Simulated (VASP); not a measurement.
# K₂Te: electron bands

K₂Te (space group Fm3̄m, No. 225), a = 8.233 Å. The plot shows bands taken from an LDA calculation by VASP (a plane-wave cutoff of 350 eV and 6 × 6 × 6 k-points). Dots are the computed points. Zero is the top of the valence band.

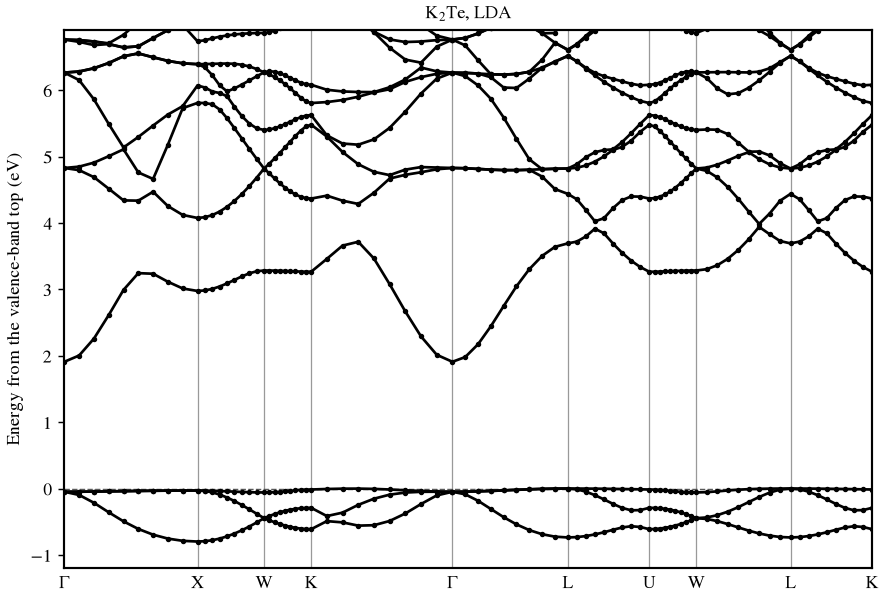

## Exercises

1. Where on the path is the highest filled state?
2. Where is the bottom of the conduction band?
3. Is the gap on this path direct, and how large is it?

## Answers

1. At L. Another maximum, between K and Γ (about 33 % of the way from K), lies only 1 meV lower.
2. At Γ.
3. Indirect, 1.91 eV; the smallest vertical gap is 1.96 eV.

Gaps from LDA tend to fall short of measured ones, often by a third or more. Spin–orbit coupling is left out; with Te in the crystal it would split and shift some of these bands, gaps included.

The run (VASP, SCF and bands, LDA, K2Te, 3 atoms, k-mesh 6×6×6, cutoff 350 eV) took 20 s on 4 MPI ranks of Intel Xeon 6975P-C (Granite Rapids), shared host.
